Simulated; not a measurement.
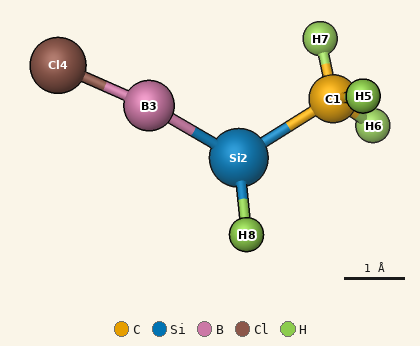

**Figure 1.** The structure as given in the input (ball-and-stick view, seen at a tilt; atoms are numbered from 1 in the order of the input). Bond lengths as drawn: B–Cl 1.68 Å, B–Si 1.86 Å, C–H 1.09 Å, C–Si 1.88 Å and H–Si 1.49 Å.

Single-point calculation of CH4BClSi

The run: single-point calculation of CH4BClSi. Method and program: RKS PBE-D4/def2-TZVPP.

The geometry comes from this level: PBE0-D4/def2-TZVP.

## The input
```yaml
crystal:
  periodic: [false, false, false]
  atoms:
    - {symbol: C, position_ang: [-0.127021, 1.132526, 0.616064]}
    - {symbol: Si, position_ang: [0.545985, -0.135758, -0.604206]}
    - {symbol: B, position_ang: [-0.363135, -1.748506, -0.740767]}
    - {symbol: Cl, position_ang: [-1.259641, -3.031671, -1.358562]}
    - {symbol: H, position_ang: [0.228138, 0.940907, 1.629496]}
    - {symbol: H, position_ang: [0.188979, 2.134719, 0.319411]}
    - {symbol: H, position_ang: [-1.217978, 1.110526, 0.616072]}
    - {symbol: H, position_ang: [2.004675, -0.402743, -0.477507]}
basis:
  gaussian: {orbitals: def2-TZVPP}
hamiltonian: {xc: pbe, dispersion: d4}
```

Hardware: 2 threads of Intel Xeon, 31 GiB of memory available, shared host.

Command:
```bash
dft run in.yaml --threads 2 --pin off --events-out ev --progress --plain --max-ram 4352MiB
```

## The program's output
```
Functional definition: PBE
  name "PBE"
  cite "Perdew, Burke & Ernzerhof, Phys. Rev. Lett. 77, 3865 (1996) doi:10.1103/PhysRevLett.77.3865"
  parent pbe
  parameter kappa = 0.804
  parameter beta = 0.06672455060314922
  exchange = pbe_x(kappa = kappa, mu = beta*pi^2/3)
  correlation = pbe_c(beta = beta)
1167 factors; their error is unknown
mean field evaluation 1: about -22156.0847 eV, gradient 6.6e1 eV
mean field evaluation 2: about -22133.4114 eV, gradient 1.0e2 eV
mean field evaluation 4: about -22164.4247 eV, gradient 2.5e1 eV
mean field evaluation 8: about -22166.8845 eV, gradient 1.1e-1 eV
mean field evaluation 16: about -22166.8526 eV, gradient 3.4e-4 eV
mean field -22166.85261074 eV, -814.6168082124 hartree, gradient 3.6e-5 eV, S^2 0.000000; 1 other end points of the search recorded, 0 dependent functions left out
reference -22166.85265312 eV, -814.6168097697 hartree; 23, 23 occupied and 179, 179 virtual orbitals, 1167 factors
Total energy: -22167.03446482 eV, -814.6234912264 hartree
```

## Key numbers

```tsv
quantity	value
outcome	converged
total energy	−22167.0345 eV
mean-field energy	−22166.8527 eV
dispersion energy	−0.1818 eV
SCF solution under orbital rotations	stable
wall time	1.4 s (CPU time 2.7 s)
peak memory	0.24 GiB
```
